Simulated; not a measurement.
Run report: VPt₃, single-point calculation

System: VPt₃ (4 atoms in the cell).
Method: DFT, LDA, plane waves, PAW, Ueff = 5 eV on V d, spin-polarised.

The structure derives from an entry of the Crystallography Open Database. Figures and captions count atoms from 1; the log counts them from 0 in places.

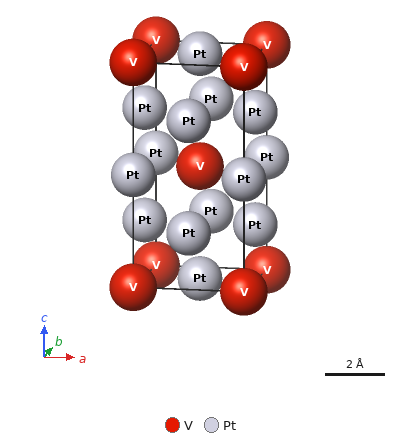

Fig. 1: The structure (spheres-only view of the cell 2 times as large as that of the calculation, set on its symmetry axes, seen slightly off an axis).

Key numbers:

```tsv
quantity	value
outcome	converged
space group (tolerance 0.01 Å)	I4/mmm (139)
electrons treated	67
free energy	−39592.5842 eV
Fermi energy	22.314 eV
net moment of the cell	1.96 μB
integrated absolute moment	2.98 μB
pressure	7.39 GPa
largest force (length of the vector)	under 0.001 eV/Å
hardware	4 threads of Arm Neoverse V1, 24 GiB of memory available, shared host
wall time	3.2 min (CPU time 13 min)
peak memory	3.8 GiB
```

Settings chosen away from the usual ones: hamiltonian.hubbard = {"sites": [{"species": "V", "l": "d", "u_eff": 5.0}], "double_counting": "fll"}. Spin–orbit coupling is left out, which matters for Pt. The cell is under a pressure of 7.4 GPa at this level, so it is not at its equilibrium volume.

Input:
```yaml
crystal:
  lattice:
    - [-1.9194998212, 1.9194998212, 3.8979996367]
    - [1.9194998212, -1.9194998212, 3.8979996367]
    - [1.9194998212, 1.9194998212, -3.8979996367]
  atoms:
    - { symbol: V, position: [0.0, 0.0, 0.0], spin: 1.0 }
    - { symbol: Pt, position: [0.75, 0.25, 0.5] }
    - { symbol: Pt, position: [0.25, 0.75, 0.5] }
    - { symbol: Pt, position: [0.5, 0.5, 0.0] }
basis:
  ecutwfc: 420
  ecutrho_ratio: 4
kpoints:
  mp_grid: { grid: [12, 12, 12] }
hamiltonian:
  xc: lda
  hubbard: { sites: [{ species: V, l: d, u_eff: 5.0 }], double_counting: fll }
scf:
  occupations: { method: gaussian, width: 0.05 }
output:
  forces: true
  stress: true
magnetization:
  spin_polarized: true
```

Command:
```bash
dft run input.yaml --threads 4 --pin off --max-ram 9216MiB --backend cpu --events-out ev --progress --plain --runs-dir out
```

What the program printed:
```
V: projections on atomic orbitals take those of the free atom [Ne] 3s2 3p6 3d3 4s2, of charge +0.00 (hamiltonian.pseudopotentials.projection_atoms); the dataset's partial waves leave at most 5.8e-7 of an orbital's norm unspanned inside its sphere
Pt: projections on atomic orbitals take those of the free atom [Kr 4d10 4f14] 5s2 5p6 5d9 6s1, of charge +0.00 (hamiltonian.pseudopotentials.projection_atoms); the dataset's partial waves leave at most 9.1e-5 of an orbital's norm unspanned inside its sphere
Engine: dft, aarch64-unknown-linux-gnu
Pseudopotentials: kind: paw
Pseudopotential: V, paw, valence charge 13, recommended cutoff 420 eV (normal), V.paw
Pseudopotential: Pt, paw, valence charge 18, recommended cutoff 420 eV (normal), Pt.paw
Functional definition: SPW92
  exchange = slater_x
  correlation = pw_c
Crystal: 4 atoms, lattice volume = 57.448 Å³
Basis set: ecut = 420 eV, 1113 PW (Γ)
Bands: 41, of which v1, the nominal top of the filled ones, is band 34 counted from 1 (33 counted from 0)
Symmetry: 16 space group operations
Space group: I4/mmm (ITA 139), of the structure as read, at distance tolerance 3.9e-5 Å
Magnetic group: BNS 139.531 (UNI 1191), of the structure as read, at distance tolerance 3.9e-5 Å
k-points: 163 of 1728
Non-local potential: V, projectors of the file, l = 0: 3, l = 1: 2, l = 2: 3, l = 3: 1
Non-local potential: Pt, projectors of the file, l = 0: 3, l = 1: 2, l = 2: 2, l = 3: 1
PAW form: soft (Blöchl's): semilocal exchange-correlation on the pseudo side does not see the compensation charge
PAW frozen core: V, regenerated for the run's functional, and the local potential with it (the file was generated under x = pbe(κ = 0.804, μ = 0.2195149727645171), c = pbe(β = 0.06672455060314922))
PAW frozen core: Pt, regenerated for the run's functional, and the local potential with it (the file was generated under x = pbe(κ = 0.804, μ = 0.2195149727645171), c = pbe(β = 0.06672455060314922))
PAW one-centre angular grid: V, 590 points (default); XC on 64 Gauss nodes
PAW one-centre angular grid: Pt, 590 points (default); XC on 64 Gauss nodes
Initial density: superposition of atomic densities (chi_scale 0.1, normalization cell, long waves kept (reshape's long-wave potential 0.00 eV rms))
Starting moments: Σ|m| = 1 μB on 1 of 4 sites
Initial wavefunctions: pseudopotential atomic-orbital guess
Functional: x = slater, c = lda
SCF iter   1: F=—  HF=-39599.013568 eV  |F-HF|=—  |Δ(HF+E_count)|=         —  Δρ=1.79e-1 (↑1.79e-1 ↓1.39e-1)  dr2=9.78e1  dr2_m=3.93e-1  M=1.526 μB ∫|m|=1.730 μB  β_m=1.00  ethr=3.10e-3  ⟨swp⟩=5.4  Hψ=42202  notcnv=0  defer=2
preconditioner: auto → Kerker (q_TF=auto, 2.799 Å⁻¹)  [metal: Δε(μ)=0.002 eV  Ē_g=6.335 eV  σ=0.050 eV  W_gap=0.02  n_scr=14 (ndim 8)  ℏωp=29.0 eV  f_vac=0.000  D(μ)=4.99/eV (n_scr^D=60)]
spin=Collinear: Kerker preconditioning applied to the charge; magnetization (m = ρ↑ − ρ↓) channel mixes plain (no charge-response kernel on spin).
SCF iter   2: F=—  HF=-39593.944684 eV  |F-HF|=—  |Δ(HF+E_count)|=    5.07e0  Δρ=1.08e-1 (↑1.08e-1 ↓4.71e-2)  dr2=1.37e1  dr2_m=5.37e-1  M=0.518 μB ∫|m|=1.099 μB  β_m=0.30  ethr=3.10e-3  ⟨swp⟩=3.2  Hψ=29793  notcnv=0  defer=464
SCF iter   3: F=—  HF=-39592.377461 eV  |F-HF|=—  |Δ(HF+E_count)|=    1.57e0  Δρ=4.13e-2 (↑4.13e-2 ↓3.06e-2)  dr2=2.41e0  dr2_m=3.14e-2  M=0.921 μB ∫|m|=1.611 μB  β_m=1.00  ethr=3.10e-3  ⟨swp⟩=2.4  Hψ=24873  notcnv=0  defer=509
SCF iter   4: F=—  HF=-39592.676399 eV  |F-HF|=—  |Δ(HF+E_count)|=   2.99e-1  Δρ=1.09e-1 (↑1.09e-1 ↓2.58e-2)  dr2=1.39e1  dr2_m=1.07e0  M=1.786 μB ∫|m|=2.708 μB  β_m=1.00  ethr=3.10e-3  ⟨swp⟩=3.2  Hψ=26924  notcnv=0  defer=511
SCF iter   5: F=—  HF=-39591.927137 eV  |F-HF|=—  |Δ(HF+E_count)|=   7.49e-1  Δρ=1.30e-2 (↑9.06e-3 ↓1.30e-2)  dr2=2.48e-1  dr2_m=2.32e-2  M=1.423 μB ∫|m|=2.743 μB  β_m=0.30  ethr=3.10e-3  ⟨swp⟩=2.3  Hψ=24569  notcnv=0  defer=482
SCF iter   6: F=—  HF=-39592.072296 eV  |F-HF|=—  |Δ(HF+E_count)|=   1.45e-1  Δρ=1.40e-2 (↑1.40e-2 ↓7.04e-3)  dr2=1.33e-1  dr2_m=3.17e-2  M=1.387 μB ∫|m|=2.709 μB  β_m=0.30  ethr=3.71e-4  ⟨swp⟩=2.3  Hψ=21099  notcnv=0  defer=472
Mixer restart at iter 6: flushing history
spin-set hold released at iteration 6 (site moments contracting): the magnetisation degrees of freedom join the quasi-Newton model from the next iteration; the mixer history was flushed
SCF iter   7: F=—  HF=-39592.163658 eV  |F-HF|=—  |Δ(HF+E_count)|=   9.14e-2  Δρ=8.51e-3 (↑8.51e-3 ↓3.78e-3)  dr2=5.20e-2  dr2_m=1.18e-2  M=1.515 μB ∫|m|=2.933 μB  β_m=0.44  ethr=1.98e-4  ⟨swp⟩=2.0  Hψ=15647  notcnv=0  defer=472
SCF iter   8: F=—  HF=-39592.266448 eV  |F-HF|=—  |Δ(HF+E_count)|=   1.03e-1  Δρ=7.98e-3 (↑7.98e-3 ↓4.96e-3)  dr2=1.57e-2  dr2_m=1.55e-2  M=1.585 μB ∫|m|=3.039 μB  β_m=0.16  ethr=7.75e-5  ⟨swp⟩=2.0  Hψ=16105  notcnv=0  defer=480
SCF iter   9: F=—  HF=-39592.325981 eV  |F-HF|=—  |Δ(HF+E_count)|=   5.95e-2  Δρ=7.83e-3 (↑7.83e-3 ↓4.80e-3)  dr2=1.28e-2  dr2_m=1.46e-2  M=1.655 μB ∫|m|=3.103 μB  β_m=0.14  ethr=2.34e-5  ⟨swp⟩=2.0  Hψ=15124  notcnv=0  defer=477
SCF iter  10: F=—  HF=-39592.424483 eV  |F-HF|=—  |Δ(HF+E_count)|=   9.85e-2  Δρ=5.33e-3 (↑5.33e-3 ↓3.45e-3)  dr2=1.56e-2  dr2_m=3.04e-3  M=1.786 μB ∫|m|=3.113 μB  β_m=0.66  ethr=1.92e-5  ⟨swp⟩=2.1  Hψ=23725  notcnv=0  defer=476
SCF iter  11: F=—  HF=-39592.550738 eV  |F-HF|=—  |Δ(HF+E_count)|=   1.26e-1  Δρ=2.35e-2 (↑2.35e-2 ↓3.84e-3)  dr2=4.67e-1  dr2_m=7.93e-2  M=2.028 μB ∫|m|=2.828 μB  β_m=0.94  ethr=1.92e-5  ⟨swp⟩=2.6  Hψ=26573  notcnv=0  defer=475  recentre
SCF iter  12: F=—  HF=-39592.557745 eV  |F-HF|=—  |Δ(HF+E_count)|=   7.01e-3  Δρ=2.65e-3 (↑2.65e-3 ↓1.57e-3)  dr2=2.58e-3  dr2_m=1.32e-3  M=1.937 μB ∫|m|=3.036 μB  β_m=0.97  ethr=1.92e-5  ⟨swp⟩=2.4  Hψ=26475  notcnv=0  defer=484
SCF iter  13: F=—  HF=-39592.574038 eV  |F-HF|=—  |Δ(HF+E_count)|=   1.63e-2  Δρ=1.02e-2 (↑1.02e-2 ↓1.08e-3)  dr2=7.58e-2  dr2_m=1.53e-2  M=1.906 μB ∫|m|=2.997 μB  β_m=0.98  ethr=3.84e-6  ⟨swp⟩=2.5  Hψ=26229  notcnv=0  defer=486  recentre
SCF iter  14: F=—  HF=-39592.583566 eV  |F-HF|=—  |Δ(HF+E_count)|=   9.53e-3  Δρ=5.23e-3 (↑5.23e-3 ↓7.76e-4)  dr2=2.44e-2  dr2_m=3.49e-3  M=1.947 μB ∫|m|=2.939 μB  β_m=0.99  ethr=3.84e-6  ⟨swp⟩=2.0  Hψ=25293  notcnv=0  defer=486
SCF iter  15: F=—  HF=-39592.583165 eV  |F-HF|=—  |Δ(HF+E_count)|=   4.02e-4  Δρ=9.55e-4 (↑9.55e-4 ↓3.43e-4)  dr2=4.24e-4  dr2_m=1.14e-4  M=1.963 μB ∫|m|=2.939 μB  β_m=0.99  ethr=3.84e-6  ⟨swp⟩=2.0  Hψ=25208  notcnv=0  defer=486
SCF iter  16: F=—  HF=-39592.583123 eV  |F-HF|=—  |Δ(HF+E_count)|=   4.13e-5  Δρ=1.38e-3 (↑1.38e-3 ↓3.80e-4)  dr2=1.17e-3  dr2_m=3.02e-4  M=1.969 μB ∫|m|=2.948 μB  β_m=0.96  ethr=6.33e-7  ⟨swp⟩=2.0  Hψ=21178  notcnv=0  defer=486
SCF iter  17: F=—  HF=-39592.583869 eV  |F-HF|=—  |Δ(HF+E_count)|=   7.46e-4  Δρ=4.94e-4 (↑4.94e-4 ↓1.78e-4)  dr2=8.86e-5  dr2_m=4.52e-5  M=1.962 μB ∫|m|=2.970 μB  β_m=0.98  ethr=6.33e-7  ⟨swp⟩=1.4  Hψ=13669  notcnv=0  defer=486
SCF iter  18: F=—  HF=-39592.584056 eV  |F-HF|=—  |Δ(HF+E_count)|=   1.87e-4  Δρ=1.99e-4 (↑1.99e-4 ↓3.42e-5)  dr2=7.44e-6  dr2_m=4.86e-6  M=1.958 μB ∫|m|=2.978 μB  β_m=0.99  ethr=1.32e-7  ⟨swp⟩=2.0  Hψ=16895  notcnv=0  defer=486
SCF iter  19: F=—  HF=-39592.584157 eV  |F-HF|=—  |Δ(HF+E_count)|=   1.01e-4  Δρ=4.16e-5 (↑4.16e-5 ↓1.70e-5)  dr2=1.84e-6  dr2_m=1.97e-7  M=1.959 μB ∫|m|=2.974 μB  β_m=0.97  ethr=1.11e-8  ⟨swp⟩=2.3  Hψ=23085  notcnv=0  defer=486
SCF iter  20: F=—  HF=-39592.584159 eV  |F-HF|=—  |Δ(HF+E_count)|=   1.83e-6  Δρ=1.25e-5 (↑1.25e-5 ↓2.74e-6)  dr2=1.65e-7  dr2_m=1.97e-8  M=1.959 μB ∫|m|=2.974 μB  β_m=0.94  ethr=2.74e-9  ⟨swp⟩=2.0  Hψ=20961  notcnv=0  defer=486
iter 21 met the thresholds in force, and the SCF goes on: an eigenvalue changes by 0.69 meV, over its tolerance of 0.50 meV (output.eigenvalues, Limitations)
SCF iter  21: F=-39592.584159 eV  HF=-39592.584159 eV  |F-HF|=9.19e-9  |Δ(HF+E_count)|=   3.16e-8  Δρ=4.80e-6 (↑4.80e-6 ↓1.51e-6)  dr2=1.90e-8  dr2_m=2.77e-9  M=1.959 μB ∫|m|=2.974 μB  β_m=0.91  ethr=1.49e-10  ⟨swp⟩=3.5  Hψ=35143  notcnv=0
SCF iter  22: F=-39592.584159 eV  HF=-39592.584159 eV  |F-HF|=1.24e-10  |Δ(HF+E_count)|=   1.28e-8  Δρ=6.85e-7 (↑6.85e-7 ↓4.80e-7)  dr2=3.41e-10  dr2_m=8.77e-11  M=1.959 μB ∫|m|=2.974 μB  ethr=2.84e-11  ⟨swp⟩=1.6  Hψ=33790  notcnv=0
SCF 1 converged in 22 iterations: F = -39592.584159 eV  dr2 = 3.41e-10
  greatest PAW one-centre occupation: 1.000 electrons in one spin orbital (limit 2), on the Pt atom at site 2 (counted from 0), in its partial waves of l = 0
Symmetry: 8 space group operations
k-points: 242 of 1728
Initial density: read from a saved state, or passed on in memory by an earlier SCF of this step, an earlier step, the calling program or the single point that the run made first
Starting moments: Σ|m| = 1 μB on 1 of 4 sites; this step starts from the density that it was given
Initial wavefunctions: those read from a saved state, or passed on in memory by an earlier step or the calling program
iter 1 solved again at ethr=1.00e-12 eV; its pass at ethr=1.49e-6 eV (dr2=3.42e-10 eV) is discarded
SCF iter   1: F=—  HF=-39592.584159 eV  |F-HF|=—  |Δ(HF+E_count)|=         —  Δρ=6.86e-7 (↑6.86e-7 ↓4.80e-7)  dr2=3.41e-10  dr2_m=8.80e-11  M=1.959 μB ∫|m|=2.974 μB  ethr=1.00e-12  ⟨swp⟩=1.0  Hψ=85918  notcnv=0
preconditioner: auto → Kerker (q_TF=auto, 2.799 Å⁻¹)  [metal: Δε(μ)=0.003 eV  Ē_g=7.332 eV  σ=0.050 eV  W_gap=0.03  n_scr=14 (ndim 8)  ℏωp=29.0 eV  f_vac=0.000  D(μ)=3.98/eV (n_scr^D=36)]
spin=Collinear: Kerker preconditioning applied to the charge; magnetization (m = ρ↑ − ρ↓) channel mixes plain (no charge-response kernel on spin).
SCF iter   2: F=—  HF=-39592.584159 eV  |F-HF|=—  |Δ(HF+E_count)|=   5.94e-8  Δρ=1.69e-5 (↑1.59e-5 ↓1.69e-5)  dr2=9.65e-7  dr2_m=9.64e-9  M=1.959 μB ∫|m|=2.975 μB  ethr=1.49e-6  ⟨swp⟩=1.0  Hψ=57688  notcnv=0
SCF iter   3: F=-39592.584159 eV  HF=-39592.584159 eV  |F-HF|=5.68e-9  |Δ(HF+E_count)|=   6.56e-8  Δρ=1.94e-6 (↑1.69e-6 ↓1.94e-6)  dr2=6.92e-9  dr2_m=6.94e-10  M=1.959 μB ∫|m|=2.975 μB  ethr=1.49e-10  ⟨swp⟩=1.0  Hψ=41624  notcnv=0
an SCF along what the orbitals of the run's state read of its open shells (or to have them read: on a GPU, or by another smearing), with 8 of the crystal's symmetry operations given up (242 k-points in place of 163), reached no lower state that the run goes on to. This is no proof of a minimum
k-points: 280 of 1728
iter 1 solved again at ethr=1.00e-12 eV; its pass at ethr=1.49e-6 eV (dr2=3.42e-10 eV) is discarded
SCF iter   1: F=—  HF=-39592.584159 eV  |F-HF|=—  |Δ(HF+E_count)|=         —  Δρ=6.86e-7 (↑6.86e-7 ↓4.80e-7)  dr2=3.41e-10  dr2_m=8.80e-11  M=1.959 μB ∫|m|=2.974 μB  ethr=1.00e-12  ⟨swp⟩=1.0  Hψ=99432  notcnv=0
spin=Collinear: Kerker preconditioning applied to the charge; magnetization (m = ρ↑ − ρ↓) channel mixes plain (no charge-response kernel on spin).
SCF iter   2: F=—  HF=-39592.584155 eV  |F-HF|=—  |Δ(HF+E_count)|=   4.04e-6  Δρ=8.43e-5 (↑8.43e-5 ↓3.05e-5)  dr2=8.40e-6  dr2_m=4.85e-7  M=1.959 μB ∫|m|=2.974 μB  ethr=1.49e-6  ⟨swp⟩=1.0  Hψ=66782  notcnv=0
SCF iter   3: F=—  HF=-39592.584159 eV  |F-HF|=—  |Δ(HF+E_count)|=   3.93e-6  Δρ=6.89e-6 (↑6.89e-6 ↓4.97e-6)  dr2=1.02e-7  dr2_m=3.01e-9  M=1.959 μB ∫|m|=2.975 μB  ethr=1.78e-8  ⟨swp⟩=1.0  Hψ=48160  notcnv=0
SCF iter   4: F=-39592.584159 eV  HF=-39592.584159 eV  |F-HF|=1.06e-9  |Δ(HF+E_count)|=   1.10e-7  Δρ=9.72e-7 (↑9.72e-7 ↓4.58e-7)  dr2=1.24e-9  dr2_m=7.78e-11  M=1.959 μB ∫|m|=2.974 μB  ethr=1.49e-10  ⟨swp⟩=1.0  Hψ=48160  notcnv=0
an SCF along what the orbitals of the run's state read of its open shells (or to have them read: on a GPU, or by another smearing), with 8 of the crystal's symmetry operations given up (280 k-points in place of 163), reached no lower state that the run goes on to. This is no proof of a minimum
SCF converged after 22 iterations
an eigenvalue changed by more than its tolerance at an iteration that met the thresholds in force, so the SCF went on 1 time: the last check found none over its tolerance
Magnetization: 1.9592 μB (34.4796 up, 32.5204 down)
Absolute magnetization: 2.9759 μB (∫|ρ↑−ρ↓|, with the PAW one-centre terms)
Spin contamination: 0.4522 ħ² per cell (⟨S²⟩ above its minimum at these occupations)
Per-site moments (μB) at R_I (Å): [(2.1843075466357598, 1.1197653555469307), (-0.1750851473243881, 1.1197653555469307), (-0.1750851473243882, 1.1197653555469307), (-0.13364234513007844, 1.1197653555469307)]
Free energy (F): -39592.584159 eV
Harris-Foulkes:  -39592.584159 eV  (|F-HF|=1.24e-10)
Internal energy: -39592.579187 eV  (E = F + TS)
E sigma→0 (E₀):  -39592.581673 eV
Entropy (-TS):   -0.004973 eV (-1.243 meV/atom)
Fermi energy:    22.313602 eV
--- Per-component energies (eV) ---
  E_band       = -528.644341
  E_kinetic    = 2258.250956
  E_local      = -5289.495351  (includes V_loc(G=0)·N_el)
  E_nonlocal   = 581.097802
  E_hartree    = 2043.850470
  E_xc         = -913.879917
  E_vxc        = -1077.511346  (∫ρ·V_xc dr)
  E_hubbard    = 3.301275  (on-site DFT+U / exact-exchange correction)
  E_vhub       = -2.579775  (the Hubbard potential's part of the band-sum identity)
  E_paw        = -28596.437358  (= ΣΔE_a)
  E_vpaw       = -1086.108136  (= ΣTr[D̂ρ^β])
  E_aug_tail   = 0.000725  (compensation charges beyond the density's cutoff)
  E_ewald      = -9681.005547
  E_core_change = 1.737758  (= ΣΔE_core)
  E_smearing   = -0.004973  (= −TS)
  E_closure    = 0.000000  (closes the sum)
  Σ components = -39592.584159   (vs F -39592.584159, Δ=0.00e0)
--- Forces (eV/Å), atoms counted from 1 ---
  atom   1  V     -0.00000000    -0.00000000    -0.00000000
  atom   2  Pt    -0.00000000    -0.00000000    -0.00000000
  atom   3  Pt     0.00000000     0.00000000     0.00000000
  atom   4  Pt     0.00000000    -0.00000000     0.00000000
  max |Σ_I F_I| component: 2.78e-17 eV/Å
--- Stress (GPa, compression-positive) ---
        7.815196      -0.000000      -0.000000
       -0.000000       7.815196       0.000000
       -0.000000       0.000000       6.532911
  P = ⅓ Tr σ = 7.3878 GPa (73.878 kbar)
Occupation matrices written to [file]
```

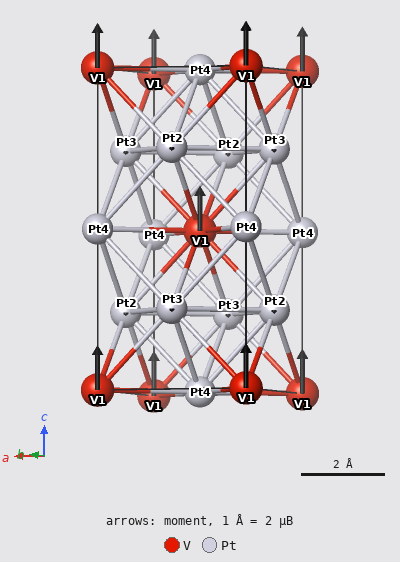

Fig. 2: Magnetic moments of the sites as black arrows (ball-and-stick view of the cell 2 times as large as that of the calculation, set on its symmetry axes, seen at an oblique angle; atoms are numbered from 1 in the order of the input); small moments hardly show. The run is collinear, so the axis drawn is arbitrary. Site moments: V1 (2.18 μB); Pt2, Pt3 (−0.18 μB); Pt4 (−0.13 μB). They are counted near the atoms and needn't add up to the moment of the cell.
